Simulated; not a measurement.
# How the lattice of K takes up heat

K in the cubic space group Im3̄m, a = 5.043 Å. The phonons behind the curve were computed with LDA by density-functional perturbation theory on 4 × 4 × 4 wavevectors (a plane-wave cutoff of 420 eV and 16 × 16 × 16 k-points), at the computed lattice constants.

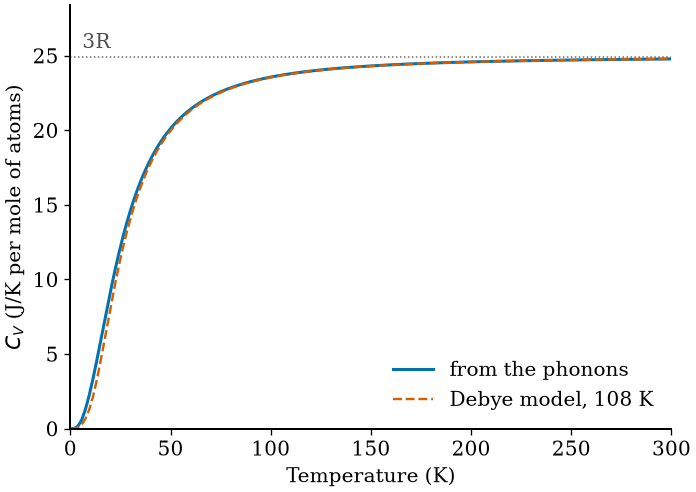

At 300 K the heat capacity is 24.8 J/K per mole of atoms, 99 % of the classical 3R = 24.9. Half of 3R is reached at 26 K and 90 % at 73 K. The highest phonon frequency is 84 cm⁻¹, which corresponds to 122 K: far below that temperature the stiffest modes are hardly excited. The dashed line is a Debye model with 108 K, taken from the second moment of the spectrum. It departs most near 15 K, where it is 1.3 J/K lower than the sum over the computed modes. The calculation is harmonic and at constant volume, so a measured heat capacity at constant pressure lies somewhat higher at high temperature.

Run time: 2.1 min on 4 threads of Arm Neoverse V2, shared host (DFPT phonons, LDA, K, 1 atom, k-mesh 16×16×16, cutoff 420 eV, q-mesh 4×4×4).
